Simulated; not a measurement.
# K₂S: from ε₂ to the dielectric constant ε∞

K₂S in the cubic space group Fm3̄m; a = 7.391 Å. The program computed the response with PBE, from independent transitions between the bands, on a mesh of 4 × 4 × 4 k-points, with Gaussian lines of 0.25 eV full width.

All transitions between bands add to the electrons' share of the dielectric constant, ε∞, each weighted by the inverse of its energy.

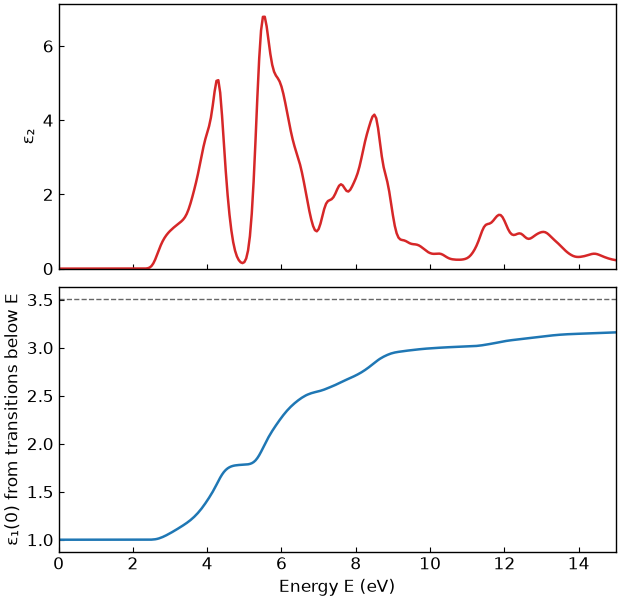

The lower curve adds up the transitions by ε₁(0) = 1 + (2/π) ∫ ε₂(E)/E dE, from zero to the energy on the axis. The dashed line marks where the run's own curve of ε₁ starts, 3.50. Half of what exceeds 1 is reached at 6.0 eV; transitions above 8 eV add 0.79. The integral ends at 3.16; the missing 0.34 belongs to transitions beyond the plot. Weighted with E instead of 1/E, the same integral counts electrons: up to 15 eV it comes to 6.9 electrons for each K₂S.

Local fields, left out here, as a rule lower ε∞. The attraction between electron and hole is left out; it would move strength to lower energies. PBE as a rule gives too small a gap, and with it too large a dielectric constant.

Run time: 2.6 s on 4 threads of Intel Xeon Platinum 8488C (Sapphire Rapids), shared host (SCF and optical response, PBE, K2S, 3 atoms, k-mesh 5×5×5, cutoff 420 eV, dense mesh 4×4×4).
